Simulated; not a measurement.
# Geometry relaxation of Ti

Ti (P6₃/mmc, 2 atoms in the cell), computed with DFT PBE, scalar-relativistic, plane waves, PAW, no spin polarisation.

The structure derives from a Materials Project entry. It belongs to a series of runs on one base structure; here: film's bulk on the substrate's plane, third vector and atoms relaxed. Figures and captions count atoms from 1; the log counts them from 0 in places.

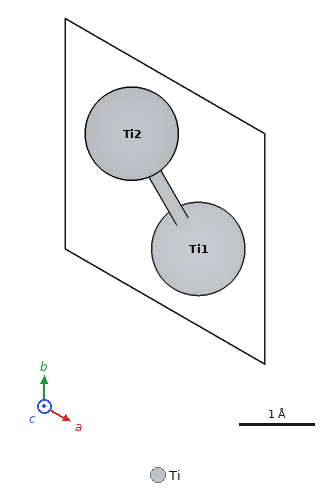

**Figure 1.** The input geometry (ball-and-stick view of the cell of the calculation, along the c axis; atoms are numbered from 1 in the order of the input). Near neighbours in the crystal (not all of them lie inside the picture): Ti has 12 Ti at 2.82 to 3.10 Å.

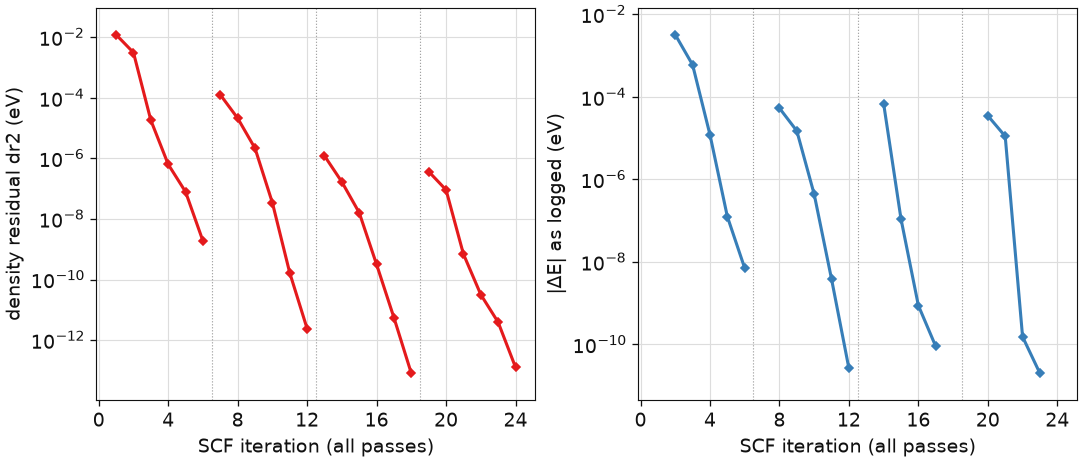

**Figure 2.** Convergence of the self-consistent field: density residual dr2 and size of the energy change against the SCF iteration. The dotted lines part the SCF passes of the relaxation: geometry steps, rejected trials and re-solves on a re-selected basis. The passes take 6, 6, 6 and 6 iterations.

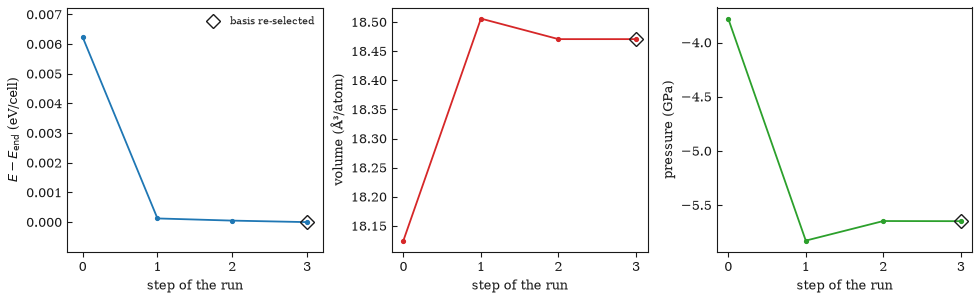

**Figure 3.** Progress of the relaxation, step by step (the first geometry is step 0 here and step 1 in the log).

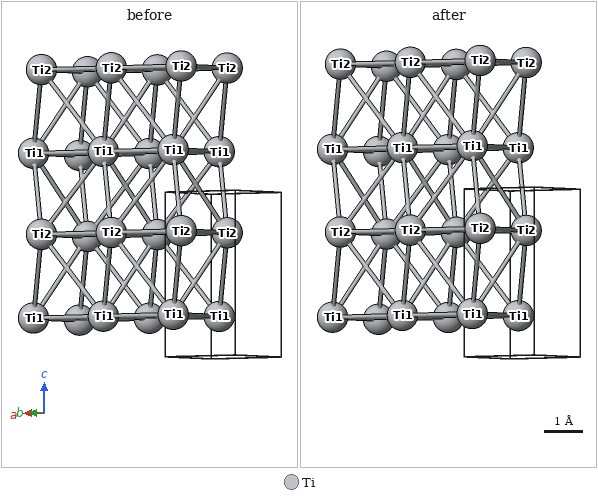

**Figure 4.** Before (left) and after (right) the relaxation, at one scale (ball-and-stick view of the cell of the calculation, repeated 3 × 2 × 2, seen at an oblique angle). No atom moves by more than 0.005 Å relative to the cell. Cell: a = b stay at 3.095 Å, c 4.370 → 4.453 Å (+1.9 %). Volume +1.9 %. Among the contacts that change: Ti1–Ti2 2.823 → 2.855 Å. The space group stays P6_3/mmc (No. 194). Over 2 geometry steps the energy falls by 6.2 meV per cell of the calculation. All forces vanish by symmetry, so only the cell relaxes. The pressure goes from −3.78 to −5.65 GPa. A last SCF at the same geometry on a re-selected plane-wave basis shifts the energy by −0.1 meV per cell of the calculation. (Atoms are counted from 1 in the order of the input.)

The input and output of the run follow.

## Input
```yaml
crystal:
  lattice:
    - [3.0950015819, 0.0, 0.0]
    - [-1.547500791, 2.6803499947, 0.0]
    - [0.0, 0.0, 4.3696688162]
  atoms:
    - { symbol: Ti, position: [0.6666666667, 0.3333333333, 0.25] }
    - { symbol: Ti, position: [0.3333333333, 0.6666666667, 0.75] }
basis:
  ecutwfc: 420
kpoints:
  mp_grid: { grid: [12, 12, 8] }
hamiltonian:
  xc: pbe
scf:
  occupations: { method: gaussian, width: 0.1 }
output:
  forces: true
  stress: true
  eigenvalues: true
relax:
  adjacent_minimum: "off"
  f_tol: 0.01
  max_steps: 50
  cell: { fix: [a, b, gamma], stress_tol: 0.1 }
```

Launch command:
```bash
dft run input.yaml --threads 8 --pin off --max-ram 20480MiB --backend cpu --events-out ev --progress --plain --runs-dir out
```

## Log
```
Engine: dft, aarch64-unknown-linux-gnu
Pseudopotentials: kind: paw
Pseudopotential: Ti, paw, valence charge 12, recommended cutoff 420 eV (normal), Ti.paw
Functional definition: PBE
  parameter kappa = 0.804
  parameter beta = 0.06672455060314922
  exchange = pbe_x(kappa = kappa, mu = beta*pi^2/3)
  correlation = pbe_c(beta = beta)
Crystal: 2 atoms, lattice volume = 36.249 Å³
Basis set: ecut = 420 eV, 699 PW (Γ), exchange–correlation on 48×48×60 points (8 copies of the dense FFT grid, shifted against one another)
Bands: 16, of which v1, the nominal top of the filled ones, is band 12 counted from 1 (11 counted from 0)
Symmetry: 24 space group operations
Space group: P63/mmc (ITA 194), of the structure as read, at distance tolerance 3.3e-5 Å
k-points: 95 of 1152
Non-local potential: Ti, projectors of the file, l = 0: 3, l = 1: 2, l = 2: 3, l = 3: 1
PAW form: soft (Blöchl's): semilocal exchange-correlation on the pseudo side does not see the compensation charge
PAW one-centre angular grid: Ti, 590 points (default); XC on 64 Gauss nodes
Initial density: superposition of atomic densities (neutral atoms: chi_scale 0, normalization atom), corrected by the library's trained network
Initial wavefunctions: pseudopotential atomic-orbital guess
Functional: x = pbe(κ = 0.804, μ = 0.2195149727645171), c = pbe(β = 0.06672455060314922)
SCF iter   1: F=—  HF=-4999.226616 eV  |F-HF|=—  |Δ(HF+E_count)|=         —  Δρ=7.12e-3  dr2=1.21e-2  ethr=1.77e-3  ⟨swp⟩=3.7  Hψ=6076  notcnv=0
preconditioner: auto → none  [metal: Δε(μ)=0.030 eV  Ē_g=2.759 eV  σ=0.100 eV  W_gap=0.17  n_scr=8 (ndim 8)  ℏωp=17.4 eV  f_vac=0.000  D(μ)=2.39/eV (n_scr^D=22)  sad-step TF]
SCF iter   2: F=—  HF=-4999.223410 eV  |F-HF|=—  |Δ(HF+E_count)|=   3.21e-3  Δρ=3.32e-3  dr2=3.11e-3  ethr=5.06e-5  ⟨swp⟩=1.0  Hψ=2280  notcnv=0
SCF iter   3: F=—  HF=-4999.222814 eV  |F-HF|=—  |Δ(HF+E_count)|=   5.96e-4  Δρ=3.35e-4  dr2=1.82e-5  ethr=1.30e-5  ⟨swp⟩=2.3  Hψ=2180  notcnv=0
SCF iter   4: F=—  HF=-4999.222802 eV  |F-HF|=—  |Δ(HF+E_count)|=   1.21e-5  Δρ=5.35e-5  dr2=6.36e-7  ethr=7.60e-8  ⟨swp⟩=2.2  Hψ=2540  notcnv=0
iter 5 did not close the SCF: its close was put off for the readings that it lacked (scf_convergence_deferred on its scf_iter line)
SCF iter   5: F=-4999.222802 eV  HF=-4999.222802 eV  |F-HF|=4.41e-8  |Δ(HF+E_count)|=   1.26e-7  Δρ=1.75e-5  dr2=7.86e-8  ethr=2.65e-9  ⟨swp⟩=2.4  Hψ=2595  notcnv=0
SCF iter   6: F=-4999.222802 eV  HF=-4999.222802 eV  |F-HF|=5.86e-10  |Δ(HF+E_count)|=   7.08e-9  Δρ=2.88e-6  dr2=1.88e-9  ethr=3.27e-10  ⟨swp⟩=2.1  Hψ=5610  notcnv=0
SCF 1 converged in 6 iterations: F = -4999.222802 eV  dr2 = 1.88e-9
  greatest PAW one-centre occupation: 0.999 electrons in one spin orbital (limit 2), on the Ti atom at site 1 (counted from 0), in its partial waves of l = 0
relax step   1: F+E_penalty+E_count = -4999.22280174 eV  Δ(F+E_penalty+E_count) = +0.000e0 eV  max|allowed force component| = 3.331e-16 eV/Å  Δτ_max = 0.0000 Å  P = -3.779 GPa  Ω = 36.249 Å³  fix = [a, b, gamma]  reactions: a -7.128, b -7.128 GPa  (6 SCF iters, dr2 threshold 1.00e-7 eV, accepted)
Crystal: 2 atoms, lattice volume = 37.012 Å³
Basis set: ecut = 420 eV, 723 PW (Γ), exchange–correlation on 48×48×60 points (8 copies of the dense FFT grid, shifted against one another)
Initial density: handed on by an earlier stage of this run
Initial wavefunctions: those handed on with the density
iter 1 solved again at ethr=4.69e-7 eV; its pass at ethr=3.10e-3 eV (dr2=1.13e-4 eV) is discarded
SCF iter   1: F=—  HF=-4999.228952 eV  |F-HF|=—  |Δ(HF+E_count)|=         —  Δρ=9.19e-4  dr2=1.26e-4  ethr=4.69e-7  ⟨swp⟩=2.2  Hψ=11227  notcnv=0
preconditioner: auto → none  [metal: Δε(μ)=0.001 eV  Ē_g=2.686 eV  σ=0.100 eV  W_gap=0.01  n_scr=8 (ndim 8)  ℏωp=17.3 eV  f_vac=0.000  D(μ)=2.65/eV (n_scr^D=22)]
SCF iter   2: F=—  HF=-4999.228899 eV  |F-HF|=—  |Δ(HF+E_count)|=   5.33e-5  Δρ=4.52e-4  dr2=2.12e-5  ethr=4.69e-7  ⟨swp⟩=2.0  Hψ=1844  notcnv=0
SCF iter   3: F=—  HF=-4999.228914 eV  |F-HF|=—  |Δ(HF+E_count)|=   1.50e-5  Δρ=9.07e-5  dr2=2.15e-6  ethr=8.82e-8  ⟨swp⟩=2.1  Hψ=1960  notcnv=0
iter 4 did not close the SCF: its close was put off for the readings that it lacked (scf_convergence_deferred on its scf_iter line)
SCF iter   4: F=-4999.228914 eV  HF=-4999.228914 eV  |F-HF|=1.77e-9  |Δ(HF+E_count)|=   4.38e-7  Δρ=1.22e-5  dr2=3.42e-8  ethr=8.97e-9  ⟨swp⟩=2.2  Hψ=2495  notcnv=0
iter 5 did not close the SCF: its close was put off for the readings that it lacked (scf_convergence_deferred on its scf_iter line)
SCF iter   5: F=-4999.228914 eV  HF=-4999.228914 eV  |F-HF|=6.00e-11  |Δ(HF+E_count)|=   3.85e-9  Δρ=8.36e-7  dr2=1.66e-10  ethr=1.42e-10  ⟨swp⟩=2.0  Hψ=1863  notcnv=0
SCF iter   6: F=-4999.228914 eV  HF=-4999.228914 eV  |F-HF|=9.09e-13  |Δ(HF+E_count)|=  2.64e-11  Δρ=1.38e-7  dr2=2.39e-12  ethr=1.00e-12  ⟨swp⟩=1.1  Hψ=4688  notcnv=0
SCF 2 converged in 6 iterations: F = -4999.228914 eV  dr2 = 2.39e-12
relax step   2: F+E_penalty+E_count = -4999.22891371 eV  Δ(F+E_penalty+E_count) = -6.112e-3 eV  max|allowed force component| = 1.122e-16 eV/Å  Δτ_max = 0.0000 Å  P = -5.827 GPa  Ω = 37.012 Å³  energy of the carried Pulay correction = -6.581e-5 eV  fix = [a, b, gamma]  reactions: a -8.592, b -8.592 GPa  (6 SCF iters, dr2 threshold 2.00e-7 eV, accepted)
Crystal: 2 atoms, lattice volume = 36.941 Å³
iter 1 solved again at ethr=1.18e-8 eV; its pass at ethr=3.10e-3 eV (dr2=2.82e-6 eV) is discarded
SCF iter   1: F=—  HF=-4999.229055 eV  |F-HF|=—  |Δ(HF+E_count)|=         —  Δρ=8.30e-5  dr2=1.21e-6  ethr=1.18e-8  ⟨swp⟩=2.2  Hψ=9941  notcnv=0
preconditioner: auto → none  [metal: Δε(μ)=0.006 eV  Ē_g=2.693 eV  σ=0.100 eV  W_gap=0.03  n_scr=8 (ndim 8)  ℏωp=17.3 eV  f_vac=0.000  D(μ)=2.63/eV (n_scr^D=22)]
iter 2 did not close the SCF: its close was put off for the readings that it lacked (scf_convergence_deferred on its scf_iter line)
SCF iter   2: F=-4999.228987 eV  HF=-4999.228987 eV  |F-HF|=9.87e-8  |Δ(HF+E_count)|=   6.83e-5  Δρ=3.87e-5  dr2=1.67e-7  ethr=5.04e-9  ⟨swp⟩=2.0  Hψ=1861  notcnv=0
iter 3 did not close the SCF: its close was put off for the readings that it lacked (scf_convergence_deferred on its scf_iter line)
SCF iter   3: F=-4999.228987 eV  HF=-4999.228987 eV  |F-HF|=9.74e-9  |Δ(HF+E_count)|=   1.10e-7  Δρ=8.88e-6  dr2=1.61e-8  ethr=6.97e-10  ⟨swp⟩=2.3  Hψ=2119  notcnv=0
iter 4 did not close the SCF: its close was put off for the readings that it lacked (scf_convergence_deferred on its scf_iter line)
SCF iter   4: F=-4999.228987 eV  HF=-4999.228987 eV  |F-HF|=4.91e-11  |Δ(HF+E_count)|=  8.80e-10  Δρ=1.23e-6  dr2=3.15e-10  ethr=6.69e-11  ⟨swp⟩=2.2  Hψ=2576  notcnv=0
iter 5 did not close the SCF: its close was put off for the readings that it lacked (scf_convergence_deferred on its scf_iter line)
SCF iter   5: F=-4999.228987 eV  HF=-4999.228987 eV  |F-HF|=2.73e-12  |Δ(HF+E_count)|=  9.00e-11  Δρ=1.67e-7  dr2=5.50e-12  ethr=1.31e-12  ⟨swp⟩=2.0  Hψ=1846  notcnv=0
SCF iter   6: F=-4999.228987 eV  HF=-4999.228987 eV  |F-HF|=9.09e-13  |Δ(HF+E_count)|=    0.00e0  Δρ=2.42e-8  dr2=8.01e-14  ethr=1.00e-12  ⟨swp⟩=1.1  Hψ=3501  notcnv=0
SCF 3 converged in 6 iterations: F = -4999.228987 eV  dr2 = 8.01e-14
relax step   3: F+E_penalty+E_count = -4999.22898672 eV  Δ(F+E_penalty+E_count) = -7.301e-5 eV  max|allowed force component| = 3.504e-16 eV/Å  Δτ_max = 0.0000 Å  P = -5.647 GPa  Ω = 36.941 Å³  energy of the carried Pulay correction = -5.978e-5 eV  fix = [a, b, gamma]  reactions: a -8.467, b -8.467 GPa  (6 SCF iters, dr2 threshold 2.00e-7 eV, accepted)
Initial wavefunctions: pseudopotential atomic-orbital guess (no wavefunctions were taken with the density)
iter 1 solved again at ethr=1.67e-9 eV; its pass at ethr=3.10e-3 eV (dr2=4.01e-7 eV) is discarded
SCF iter   1: F=—  HF=-4999.229062 eV  |F-HF|=—  |Δ(HF+E_count)|=         —  Δρ=2.16e-4  dr2=3.67e-7  ethr=1.67e-9  ⟨swp⟩=2.8  Hψ=10513  notcnv=0
SCF iter   2: F=—  HF=-4999.229027 eV  |F-HF|=—  |Δ(HF+E_count)|=   3.49e-5  Δρ=1.08e-4  dr2=9.12e-8  ethr=1.53e-9  ⟨swp⟩=1.0  Hψ=1520  notcnv=0
SCF iter   3: F=—  HF=-4999.229038 eV  |F-HF|=—  |Δ(HF+E_count)|=   1.11e-5  Δρ=1.53e-6  dr2=6.95e-10  ethr=3.80e-10  ⟨swp⟩=1.3  Hψ=1569  notcnv=0
iter 4 did not close the SCF: its close was put off for the readings that it lacked (scf_convergence_deferred on its scf_iter line)
SCF iter   4: F=-4999.229038 eV  HF=-4999.229038 eV  |F-HF|=1.46e-11  |Δ(HF+E_count)|=  1.54e-10  Δρ=4.20e-7  dr2=3.19e-11  ethr=2.90e-12  ⟨swp⟩=3.0  Hψ=2767  notcnv=0
iter 5 did not close the SCF: its close was put off for the readings that it lacked (scf_convergence_deferred on its scf_iter line)
SCF iter   5: F=-4999.229038 eV  HF=-4999.229038 eV  |F-HF|=3.64e-12  |Δ(HF+E_count)|=  2.00e-11  Δρ=1.24e-7  dr2=3.89e-12  ethr=1.00e-12  ⟨swp⟩=1.0  Hψ=1520  notcnv=0
SCF iter   6: F=-4999.229038 eV  HF=-4999.229038 eV  |F-HF|=9.09e-13  |Δ(HF+E_count)|=    0.00e0  Δρ=2.76e-8  dr2=1.27e-13  ethr=1.00e-12  ⟨swp⟩=2.0  Hψ=4563  notcnv=0
SCF 4 converged in 6 iterations: F = -4999.229038 eV  dr2 = 1.27e-13
relax step   4: F+E_penalty+E_count = -4999.22903843 eV  Δ(F+E_penalty+E_count) = -5.171e-5 eV  max|allowed force component| = 3.504e-16 eV/Å  Δτ_max = 0.0000 Å  P = -5.648 GPa  Ω = 36.941 Å³  fix = [a, b, gamma]  reactions: a -8.468, b -8.468 GPa  stress off target by 7.90e-3 GPa on what of the cell is left free  SCF on the basis re-selected at this cell (its energy is not comparable with the rows above)  (6 SCF iters)
basis re-selected at this cell: Δ(F+E_penalty+E_count) = -5.171e-5 eV, ΔP = -0.001 GPa vs the last step (what re-selecting the basis moved, of the pressure what is left beyond the Pulay correction that the steps carried, after the strain that the cell walked since its last selection, with what the two solves' SCF thresholds leave and, on support functions, any second-order correction that the steps lacked; it is no measure of the basis error at this ecutwfc). This SCF's stress stands 7.90e-3 GPa from its target on what of the cell is left free (relax.cell.stress_tol is 1.00e-1 GPa) and its largest allowed force component is 3.50e-16 eV/Å (relax.f_tol is 1.00e-2 eV/Å): within both
SCF converged after 6 iterations
Free energy (F): -4999.229038 eV
Harris-Foulkes:  -4999.229038 eV  (|F-HF|=9.09e-13)
Internal energy: -4999.215887 eV  (E = F + TS)
E sigma→0 (E₀):  -4999.222463 eV
Entropy (-TS):   -0.013151 eV (-6.576 meV/atom)
Fermi energy:    12.455657 eV
--- Per-component energies (eV) ---
  E_band       = -339.445708
  E_kinetic    = 541.850919
  E_local      = -1701.005682  (includes V_loc(G=0)·N_el)
  E_nonlocal   = 16.113371
  E_hartree    = 693.646483
  E_xc         = -193.925881
  E_vxc        = -242.506000  (∫ρ·V_xc dr)
  E_paw        = -2094.815213  (= ΣΔE_a)
  E_vpaw       = -341.191520  (= ΣTr[D̂ρ^β])
  E_aug_tail   = 0.000243  (compensation charges beyond the density's cutoff)
  E_ewald      = -2261.080125
  E_smearing   = -0.013151  (= −TS)
  E_closure    = -0.000000  (closes the sum)
  Σ components = -4999.229038   (vs F -4999.229038, Δ=0.00e0)
--- Forces (eV/Å), atoms counted from 1 ---
  atom   1  Ti     0.00000000    -0.00000000    -0.00000000
  atom   2  Ti    -0.00000000     0.00000000     0.00000000
  max |Σ_I F_I| component: 1.85e-17 eV/Å
--- Stress (GPa, compression-positive) ---
       -8.467978       0.000000      -0.000000
        0.000000      -8.467978       0.000000
       -0.000000       0.000000      -0.007905
  P = ⅓ Tr σ = -5.6480 GPa (-56.480 kbar)
--- Band table (eV; the first three rows and the last of 95) ---
  k-point 0: bands = ["-44.5088", "-44.3594", "-21.1058", "-20.5694", "-20.5694", "-20.4347", "-20.4347", "-20.4151", "6.4093", "9.9490", "13.0592", "13.0592", "13.5303", "13.5303", "13.6722", "13.6722"]
  k-point 1: bands = ["-44.5032", "-44.3652", "-21.0807", "-20.5643", "-20.5643", "-20.4427", "-20.4399", "-20.4399", "6.5522", "9.9114", "12.9068", "12.9068", "13.5549", "13.5549", "13.6512", "13.7362"]
  k-point 2: bands = ["-44.4872", "-44.3815", "-21.0086", "-20.5498", "-20.5498", "-20.5205", "-20.4545", "-20.4545", "6.9684", "9.7108", "12.7474", "12.7474", "13.0741", "13.2899", "13.2899", "13.5071"]
  k-point 94: bands = ["-44.3918", "-44.3918", "-20.9407", "-20.9407", "-20.6959", "-20.6959", "-20.4754", "-20.4754", "11.2173", "11.2173", "11.4498", "11.4498", "12.1872", "12.1872", "14.0892", "14.0892"]
--- Relaxed structure (3 steps of the walk, 3 accepted, 1 SCFs on fresh bases) ---
  F+E_penalty+E_count = -4999.22903843 eV   max|allowed force component| = 3.504e-16 eV/Å   (the final SCF, on the basis selected at the relaxed cell)
  cell:  # Å, volume = 36.9413 Å³
    - [3.095001581912457, 2.886749695130359e-11, 1.0930493632747912e-18]
    - [-1.5475007909812284, 2.680349994674778, -5.4652468164622455e-19]
    - [1.5432185059878973e-18, 2.9666671958967903e-34, 4.45306927566222]
  atoms:
    - { symbol: Ti, position: [0.6666666666666666, 0.3333333333333333, 0.24999999999999997] }
    - { symbol: Ti, position: [0.33333333333333326, 0.6666666666666666, 0.7499999999999998] }
```

## Trajectory as extended XYZ (Å, eV, eV/Å), 4 frames, from step=1 to step=4
```
2
Lattice="3.0950 0.0000 0.0000 -1.5475 2.6803 0.0000 0.0000 0.0000 4.3697" Properties=species:S:1:pos:R:3:forces:R:3 step=1 energy=-4999.22280 pressure_GPa=-3.78
Ti    1.5475    0.8934    1.0924    0.0000   0.0000   0.0000
Ti    0.0000    1.7869    3.2773    0.0000   0.0000   0.0000
2
Lattice="3.0950 0.0000 0.0000 -1.5475 2.6803 0.0000 0.0000 0.0000 4.4616" Properties=species:S:1:pos:R:3:forces:R:3 step=2 energy=-4999.22891 pressure_GPa=-5.83
Ti    1.5475    0.8934    1.1154    0.0000   0.0000   0.0000
Ti    0.0000    1.7869    3.3462    0.0000   0.0000   0.0000
2
Lattice="3.0950 0.0000 0.0000 -1.5475 2.6803 0.0000 0.0000 0.0000 4.4531" Properties=species:S:1:pos:R:3:forces:R:3 step=3 energy=-4999.22899 pressure_GPa=-5.65
Ti    1.5475    0.8934    1.1133    0.0000   0.0000   0.0000
Ti    0.0000    1.7869    3.3398    0.0000   0.0000   0.0000
2
Lattice="3.0950 0.0000 0.0000 -1.5475 2.6803 0.0000 0.0000 0.0000 4.4531" Properties=species:S:1:pos:R:3:forces:R:3 step=4 energy=-4999.22904 pressure_GPa=-5.65
Ti    1.5475    0.8934    1.1133    0.0000   0.0000   0.0000
Ti    0.0000    1.7869    3.3398    0.0000   0.0000   0.0000
```

## Results in brief

- outcome: converged
- space group (tolerance 0.01 Å): P6₃/mmc (194)
- electrons treated: 24
- free energy: −4999.2290 eV
- Fermi energy: 12.456 eV
- gap on the k-point mesh: none (metallic)
- pressure: −5.65 GPa
- final volume: 36.94 Å³
- largest force (length of the vector) at the end: under 0.001 eV/Å
- final cell: a = 3.095 Å, b = 3.095 Å, c = 4.453 Å, α = 90.00°, β = 90.00°, γ = 120.00°
- hardware: 8 threads of Arm Neoverse V1, 24 GiB of memory available, shared host
- wall time: 2.2 s (CPU time 14 s)
- peak memory: 0.4 GiB
